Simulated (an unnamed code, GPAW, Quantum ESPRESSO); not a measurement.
# Angle-resolved view of monolayer T-VS2, part 3 of 8

Wanted: the bands by layer, the work function or ionisation potential, and valence spectra of monolayer T-VS2.

unnamed code, Quantum ESPRESSO 7.5 and GPAW 26.7.0; DFT, PBEsol, plane-wave PAW, default files, scalar-relativistic (the session's first sound run).

So far, work function, upper face (eV): step 3 (relaxation) 5.49.

## Step 4: Bands by layer

The main run: bands along the zone's path, the projected DOS and the planar potential.

File input.yaml:

```yaml
crystal:
  lattice:
    - [3.0896369771, 0.0, 0.0]
    - [-1.5448184885, 2.6757041106, 0.0]
    - [0.0, 0.0, 17.8404779263]
  atoms:
    - { symbol: S, position: [0.3333333333, 0.6666666667, 0.5828081549] }
    - { symbol: V, position: [0.0, 0.0, 0.5], spin: 2.0 }
    - { symbol: S, position: [0.6666666667, 0.3333333333, 0.4171918451] }
magnetization:
  spin_polarized: true
kpoints:
  mp_grid: { grid: [18, 18, 1] }
scf:
  occupations: { method: fermi_dirac, width: 0.05 }
  n_extra_bands: 8
hamiltonian:
  xc: pbesol
  pseudopotentials: { kind: paw }
output:
  forces: true
  write_potential: true
  volumetric_format: []
  efg: { contact_densities: true }
  dos:
    projected: true
    de: 0.05
    e_range: [-30, 12]
    method: { smearing: { sigma: 0.15, scheme: gaussian } }
  eigenstates:
    kpoints:
      - [0.33333333, 0.33333333, 0.0]
      - [0.31666667, 0.31666667, 0.0]
      - [0.3, 0.3, 0.0]
      - [0.28333333, 0.28333333, 0.0]
      - [0.26666667, 0.26666667, 0.0]
      - [0.25, 0.25, 0.0]
      # [... 40 more points ...]
      - [0.36666667, 0.26666667, 0.0]
      - [0.35, 0.3, 0.0]
    e_range: [-8.0, 4.0]
    unfold:
      supercell_matrix: [[1, 0, 0], [0, 1, 0], [0, 0, 1]]
      layers:
        axis: 3
        edges: [0.192983, 0.437894, 0.466369, 0.533631, 0.562106, 0.807017]
```

Launch:

```console
dft run input.yaml --threads 4 --pin off --max-ram 12288MiB --backend cpu --events-out ev --progress --plain --runs-dir out
```

Numbers of over 12 decimals in the logs are rounded to 6 here.

The program printed:

```text
[...]
Crystal: 3 atoms, lattice volume = 147.486 Å³
Basis set: ecut = 420 eV, 2879 PW (Γ), exchange–correlation on 48×48×240 points (8 copies of the dense FFT grid, shifted against one another)
Bands: 21, of which v1, the nominal top of the filled ones, is band 13 counted from 1 (12 counted from 0)
Symmetry: 12 space group operations
[...]
k-points: 37 of 324
[...]
Starting moments: Σ|m| = 2 μB on 1 of 3 sites
[...]
SCF iter   1: F=—  HF=-4659.528770 eV  |F-HF|=—  |Δ(HF+E_count)|=         —  Δρ=5.54e-2 (↑5.54e-2 ↓2.52e-2)  dr2=3.11e0  dr2_m=1.86e0  M=0.301 μB ∫|m|=0.418 μB  β_m=0.30  ethr=3.10e-3  ⟨swp⟩=10.0  Hψ=11256  notcnv=0  defer=14
[...]
SCF iter  11: F=-4657.854663 eV  HF=-4657.854663 eV  |F-HF|=1.73e-11  |Δ(HF+E_count)|=  1.86e-10  Δρ=7.18e-8 (↑7.18e-8 ↓4.71e-8)  dr2=2.68e-12  dr2_m=4.11e-12  M=0.299 μB ∫|m|=0.358 μB  ethr=1.00e-12  ⟨swp⟩=14.5  Hψ=10744  notcnv=0
SCF 1 converged in 11 iterations: F = -4657.854663 eV  dr2 = 2.68e-12
[...]
NSCF: frozen V_eff on 48 k-points
SCF converged after 11 iterations
Magnetization: 0.2990 μB (12.6495 up, 12.3505 down)
Absolute magnetization: 0.3580 μB (∫|ρ↑−ρ↓|, with the PAW one-centre terms)
[...]
Per-site moments (μB) at R_I (Å): [(-0.00594831, 0.955405), (0.247037, 0.955405), (-0.00594831, 0.955405)]
Free energy (F): -4657.854663 eV
[...]
Internal energy: -4657.839453 eV  (E = F + TS)
E sigma→0 (E₀):  -4657.847058 eV
Entropy (-TS):   -0.015210 eV (-5.070 meV/atom)
Fermi energy:    -0.391068 eV
[...]
--- Forces (eV/Å), atoms counted from 1 ---
  atom   1  S      0.00000000     0.00000000     0.06269034
  atom   2  V      0.00000000     0.00000000     0.00000000
  atom   3  S     -0.00000000    -0.00000000    -0.06269034
  max |Σ_I F_I| component: 1.05e-30 eV/Å
--- PAW observables at the nuclei: V_zz in 10²¹ V/m², potentials from the cell's mean, atoms counted from 1 ---
  atom   1  S  V_zz =    -5.723950   η = 0.0000   by run symmetry: allowed
            electrostatic potential = -1624.603315 V   contact ρ = 19704.586456 e/Å³   contact ρ_s (e/Å³): all electrons -0.041013, valence -0.043879
  atom   2  V  V_zz =    -5.310961   η = 0.0000   by run symmetry: allowed
[...]
atom   3  S  V_zz =    -5.723950   η = 0.0000   by run symmetry: allowed
[...]
--- Band table (eV; the first three rows and the last of 74) ---
  k-point 0 ↑: bands = [... 9 lower, -2.7555, -0.5542, -0.5542, -0.4739, 0.3986, 0.3986, 3.2754, 3.2754, ... 4 higher]
  k-point 1 ↑: bands = [... 9 lower, -2.4998, -0.8004, -0.7058, -0.5003, 0.4379, 0.5222, 3.0755, 3.2297, ... 4 higher]
  k-point 2 ↑: bands = [... 9 lower, -2.2237, -1.4507, -1.0049, -0.5413, 0.5181, 0.7359, 2.6422, 3.1234, ... 4 higher]
  k-point 36 ↓: bands = [... 9 lower, -3.9735, -3.3575, -3.3575, 0.8407, 0.8407, 0.9365, 2.6882, 2.6882, ... 4 higher]
```

The job ended after 7.2 s (4 threads of Intel Xeon Platinum 8488C (Sapphire Rapids), shared host; peak memory 0.67 GiB; 25 s of CPU time).

Numbers from this step:

```
free energy                                    : -4657.8547 eV
energy at zero smearing                        : -4657.8471 eV
smearing term TS                               : 0.01521 eV
Fermi energy                                   : -0.3911 eV
magnetization                                  : 0.2990 μB
absolute magnetization                         : 0.3580 μB
site moments                                   : -0.005948, 0.2470, -0.005948 μB
zero of energy                                 : Fermi level
share of occupied states in no projected shell : 0.0129 of the occupied states in the window
DOS at the Fermi level                         : 1.964 states/eV/cell
work function, upper face                      : 5.468 eV
work function, lower face                      : 5.468 eV
```

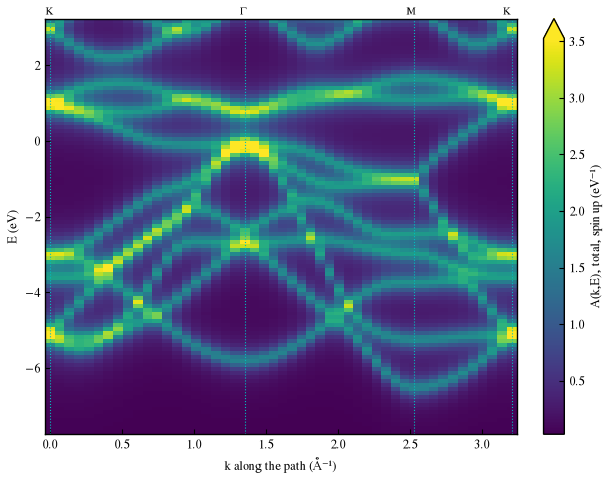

A(k,E), total, spin up over k along the path and E. Zero: Fermi level.

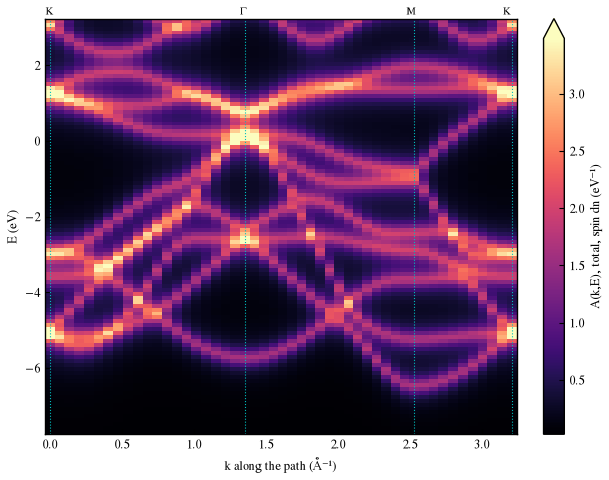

A(k,E), total, spin dn over k along the path and E. Zero: Fermi level.

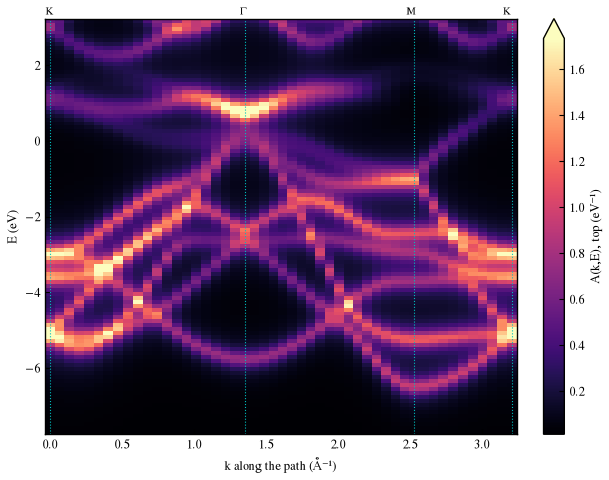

A(k,E), top over k along the path and E. Zero: Fermi level.

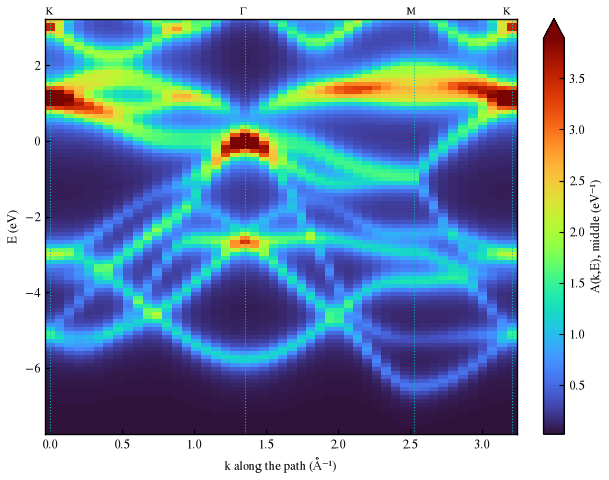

A(k,E), middle over k along the path and E. Zero: Fermi level.

Peaks of A(k,E) at the labelled points: for each region the eleven nearest the zero at most, each over 6 % of that point's highest, and the highest may be left out; weight and spread sum the levels within three half widths or 0.3 eV, so near peaks share levels. Peaks of the spectral function, the first 40 of 47 rows:

```tsv
point	weight on	E (eV)	A (1/eV)	weight near the peak	rms spread of levels (eV)
K	total	-5.1	8.508	6	0.08
K	total	-3.58	4.028	4	0.284
K	total	-3	6.68	6	0.282
K	total	1.08	6.968	6	0.132
K	total	3.02	5.979	4	0.059
K	top	-5.1	2.43	1.732	0.082
K	top	-3.58	1.455	1.291	0.278
K	top	-3	1.764	1.809	0.296
K	top	1.08	0.589	0.481	0.12
K	top	3.02	0.782	0.525	0.059
K	middle	-5.12	1.54	1.026	0.066
K	middle	-3	2.131	1.422	0.145
K	middle	1.06	4.973	4.315	0.133
K	middle	3.02	3.656	2.442	0.059
Γ	total	-5.76	3.153	2	0.033
Γ	total	-2.66	7.068	6	0.157
Γ	total	0.04	7.239	6	0.137
Γ	total	0.78	7.055	5	0.236
Γ	top	-5.76	0.753	0.48	0.033
Γ	top	-2.38	1.254	1.137	0.163
Γ	top	0.18	0.698	1.192	0.371
Γ	top	0.78	2.468	1.662	0.169
Γ	middle	-5.76	1.218	0.771	0.033
Γ	middle	-2.68	3.375	2.366	0.105
Γ	middle	0	4.561	3.996	0.135
M	total	-6.48	3.268	2	0.024
M	total	-5.26	3.368	2	0.007
M	total	-3.7	3.46	2	0.042
M	total	-2.94	3.85	4	0.252
M	total	-2.46	3.861	4	0.252
M	total	-1.02	5.614	4	0.103
M	total	1.38	2.971	4	0.321
M	total	1.62	2.904	4	0.321
M	top	-6.48	0.943	0.576	0.024
M	top	-5.26	1.178	0.711	0.007
M	top	-3.7	0.787	0.45	0.042
M	top	-2.94	0.835	1.008	0.246
M	top	-2.46	1.103	1.008	0.246
M	top	-1.04	1.456	0.98	0.086
M	top	1.68	0.124	0.097	0.213
```

The DOS has structure finer than the step of the table below, so its rows give means over 1 eV, whole bins alone (the curve runs from -16.6 to 6.72 eV). Peaks (eV: height): total -5.1: 4.04, -3.7: 3.32, -2.7: 3.63, 1.1: 4.79; S 3p -5.2: 3.18, -3.7: 2.18, -2.5: 2.50, 3.4: 1.47; V 3d -0.1: 1.50, 1.3: 3.42, 2.7: 1.40, 3.5: 1.55; S 3s -12.3: 2.91; V 4p* 6.6: 2.33.

* holds the states left over by the projection beside any projected weight of its own. DOS against E, zero at the Fermi level; means over each step; values in states/eV/cell:

```tsv
E (eV)	total	S 3p	V 3d	S 3s	V 4p*	V 4s
-16	0	0	0	0	0	0
-15	0.110	0.00235	6.0e-5	0.0617	1.6e-4	0.0455
-14	0.542	0.0245	0.00274	0.355	0.00329	0.156
-13	1.89	0.0749	0.118	1.57	0.0138	0.108
-12	1.46	0.0312	0.117	1.28	0.00968	0.0179
-11	0	0	0	0	0	0
-10	0	0	0	0	0	0
-9	0	0	0	0	0	0
-8	0	0	0	0	0	0
-7	0.0290	0.0205	0.00548	2.2e-4	2.8e-4	0.00246
-6	0.857	0.603	0.165	0.0239	0.0119	0.0537
-5	2.48	1.85	0.448	0.0691	0.0566	0.0500
-4	2.17	1.46	0.563	0.0726	0.0509	0.0306
-3	3.07	1.91	1.01	0.0851	0.0496	0.0161
-2	2.35	1.79	0.439	0.0637	0.0544	0.00872
-1	1.17	0.670	0.459	0.0124	0.0294	0.00205
0	1.57	0.393	1.13	0.00833	0.0373	0.00252
1	3.14	0.896	2.18	0.0117	0.0362	0.0164
2	1.54	0.290	1.18	0.0118	0.0341	0.0196
3	2.30	0.924	1.18	0.0718	0.113	0.00424
4	1.31	0.497	0.674	0.0569	0.0629	0.0230
5	0.273	0.00252	0.00358	0.00617	0.250	0.0106
6	1.25	0.0170	0.0177	0.0141	1.16	0.0479
```

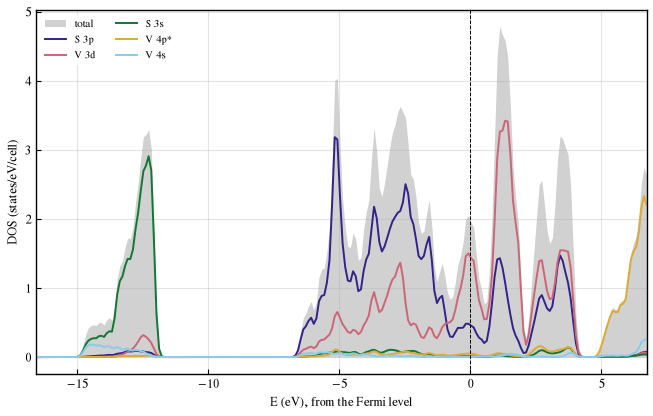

DOS, plotted against E.

This run's widths, added to any smearing of the DOS itself: Gaussian 0.2 eV, Lorentzian 0.1 eV plus 0.05 an eV of depth. Table of intensity by binding energy, zero at the Fermi level; values in % of the maximum within 13 eV:

```tsv
binding energy (eV)	21.2 eV	60 eV	100 eV	1486.7 eV	8047.8 eV
0	39.4	54.1	49.0	11.3	2.03
2	61.4	50.2	54.1	34.7	10.6
4	59.5	54.2	56.2	32.2	10.6
6	23.2	19.1	20.6	14.2	5.35
8	1.25	1.36	1.47	1.83	1.36
10	0.460	1.37	1.50	3.76	3.61
12	-	18.5	20.6	64.9	64.9
14	-	6.81	7.97	29.5	30.3
16	-	0.842	0.959	3.13	3.16
```

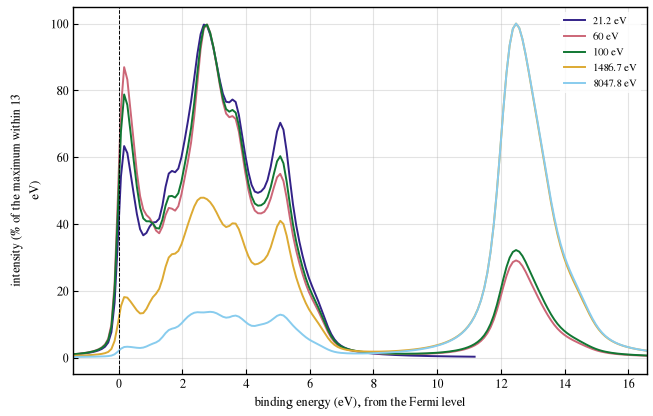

Intensity, plotted against binding energy.

Maxima picked by a test of local sharpness, so broad peaks and shoulders can be missing; peaks within 0.45 eV of a curve's cut are left out. Valence peaks, by row:

```tsv
photon energy (eV)	binding energy (eV)	height (% of the maximum within 13 eV)	main shell	its share (%)
21.2	5.1	70.44	S 3p	70.08
21.2	3.6	77.42	S 3p	56.6
21.2	2.7	100	S 3p	51.14
21.2	1.65	56	S 3p	68.02
21.2	0.2	63.9	V 3d	82.25
60	12.45	29.14	S 3s	60.98
60	5.05	55.16	V 3d	60.43
60	2.75	100	V 3d	77.42
60	1.6	45.04	V 3d	63.3
60	0.2	87.57	V 3d	94.27
100	12.5	32.23	S 3s	67.87
100	5.05	60.36	S 3p	49.72
100	3.6	74.26	V 3d	61.97
100	2.75	100	V 3d	67.7
100	1.6	48.63	V 3d	51.27
100	0.2	79.39	V 3d	90.94
1487	12.45	100	S 3s	96.8
1487	5.1	41.11	S 3p	77.08
1487	3.6	40.38	S 3p	69.64
1487	2.65	47.96	S 3p	69.44
1487	0.2	18.39	V 3d	54.46
8048	12.5	100	S 3s	98.25
8048	5.1	12.92	S 3p	54.01
8048	3.65	12.63	S 3p	48.91
```

From the Fermi level. The planar mean, electrostatic potential by z:

```tsv
z (Å)	planar mean, electrostatic potential (eV)
0	5.47
2	5.47
4	5.47
6	4.90
8	-7.11
10	-8.04
12	5.13
14	5.47
16	5.47
```

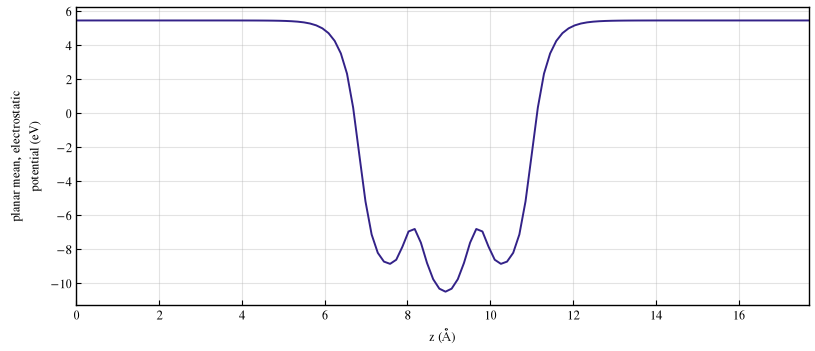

Planar mean, electrostatic potential against z.

The intensity has structure finer than the step of the table below, so its rows give means over 2 eV, whole bins alone (the curve runs from -16.6 to 1.43 eV). Peaks (eV: height): S K-beta -2.6: 99.9; S K-beta, E along x -5.1: 87.6, -2.8: 89.9; S K-beta, E along y -5.1: 87.6, -2.8: 89.9; S K-beta, E along z -2.4: 126; S L2,3 -12.5: 99.8.

Shapes are the site's partial DOS without matrix elements, which overweights lines from ligand s bands. Intensity against emission energy less the core level's binding energy, zero at the Fermi level; means over each step; values in % of the unpolarised maximum:

```tsv
emission energy less the core level's binding energy (eV)	S K-beta	S K-beta, E along x	S K-beta, E along y	S K-beta, E along z	S L2,3	V L-alpha
-14	2.02	2.20	2.20	1.66	35.1	3.27
-12	2.50	2.60	2.60	2.30	59.8	8.36
-10	1.96	2.03	2.03	1.82	4.14	1.32
-8	5.29	5.88	5.88	4.10	1.22	2.00
-6	43.0	49.3	49.3	30.4	2.44	21.6
-4	82.8	75.1	75.1	98.1	5.05	63.1
-2	81.5	72.5	72.5	99.4	3.95	63.8
0	19.4	19.0	19.0	19.4	0.609	46.6
```

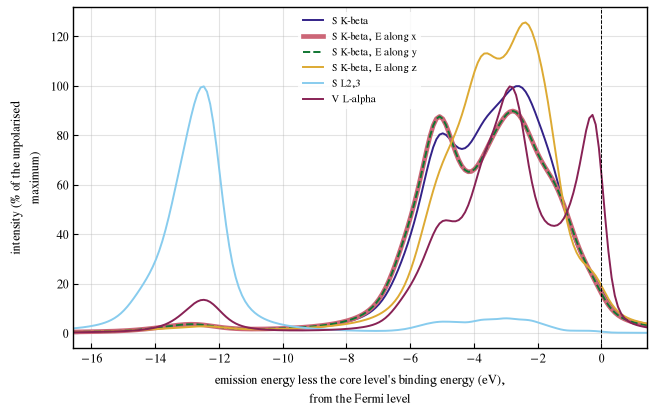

Intensity, plotted against emission energy less the core level's binding energy.

The spectra weight each projected shell by its atomic cross section (Dirac–Hartree–Slater) and angular factor, for unpolarised light with the analyser at 54.7° from the beam. Broadening, on top of any smearing of the DOS itself: a Gaussian of 0.2 eV and a Lorentzian of 0.1 eV plus 0.05 times the binding energy (full widths), Fermi edge at 300 K. Each atom is damped by exp[−depth/(λ cos θ)], θ = 0° from the normal, λ from the universal curve. Curves are cut 10 eV under the photon energy, above any shell that the free atom's threshold puts out of reach, or at the lower edge of the window: 11.2 eV at 21.2 eV, 16.6 eV at 60 eV, 16.6 eV at 100 eV, 16.6 eV at 1486.7 eV and 16.6 eV at 8047.8 eV. A star in tables and legends marks shells that hold the states left over by the projection (1.3 % of the filled ones), a stand-in for orbitals that the files don't project on. Dipole terms alone, which is rough above 3 keV; no background, satellites or final-state effects.

How the area divides among the shells (%):

```tsv
shell	21.2 eV	60 eV	100 eV	1486.7 eV	8047.8 eV
S 3s	0.0	9.7	11.6	54.9	83.5
S 3p	55.6	22.1	30.7	34.4	11.4
V 4s	0.1	0.3	0.3	1.9	4.2
V 3d	44.2	67.8	57.3	8.5	0.8
```

Regions along c: top from 10.0 to 14.4 Å, middle from 8.3 to 9.5 Å.

States with weight above 0.08 nearest the zero at K of the zone, within the window kept, -6.5 to 3.2 eV (levels that the program groups as degenerate share a row):

```tsv
E (eV)	weight, total	weight, top	weight, middle	spin
-3.60	1.00	0.39	0.04	up
-3.58	1.00	0.39	0.04	down
-3.02	2.00	0.51	0.67	up
-2.97	2.00	0.52	0.66	down
1.01	1.00	0.03	0.76	up
1.01	2.00	0.21	1.40	up
1.23	2.00	0.21	1.40	down
1.33	1.00	0.03	0.76	down
2.96	2.00	0.27	1.22	up
3.08	2.00	0.26	1.23	down
```

States with weight above 0.08 nearest the zero at Γ of the zone, within the window kept, -6.5 to 3.2 eV (levels that the program groups as degenerate share a row):

```tsv
E (eV)	weight, total	weight, top	weight, middle	spin
-2.72	2.00	0.25	1.08	up
-2.63	2.00	0.26	1.05	down
-2.36	1.00	0.31	0.11	up
-2.35	1.00	0.31	0.12	down
-0.16	2.00	0.07	1.52	up
-0.08	1.00	0.15	0.48	up
0.09	2.00	0.07	1.52	down
0.19	1.00	0.15	0.48	down
0.78	2.00	0.76	0.08	down
0.79	2.00	0.76	0.08	up
```

States with weight above 0.08 nearest the zero at M of the zone, within the window kept, -6.5 to 3.2 eV (levels that the program groups as degenerate share a row):

```tsv
E (eV)	weight, total	weight, top	weight, middle	spin
-2.46	1.00	0.30	0.21	up
-2.44	1.00	0.30	0.21	down
-1.04	1.00	0.35	0.08	down
-1.04	1.00	0.35	0.08	up
-1.01	1.00	0.14	0.52	up
-0.80	1.00	0.14	0.52	down
1.09	1.00	0.00	0.94	up
1.36	1.00	0.00	0.94	down
1.65	1.00	0.05	0.78	up
1.96	1.00	0.04	0.78	down
```

The largest force component on a free atom is 0.063 eV/Å. The relaxation held a dispersion term that this run leaves out, so the two needn't agree; the term doesn't enter the levels. At the Fermi level the DOS is 1.96 states/eV a cell, and on the broadened curves V 3d holds 74 % of the total there.

(Continued in part 4 of 8.)

[Logs are printed without paths, hosts, clocks, repeated set-up lines and the standing remarks that a program may print on its own settings, such as how far it seeks lower states.]

[Hosts, paths, dates, database ids (printed as entryN), source tags and the programs' standing remarks are cut or masked in the printed files.]

[Maps of the electrostatic potential energy from the unnamed code leave out the sawtooth potential of an applied field or a dipole correction, so their vacuum need not be flat; work functions include it.]
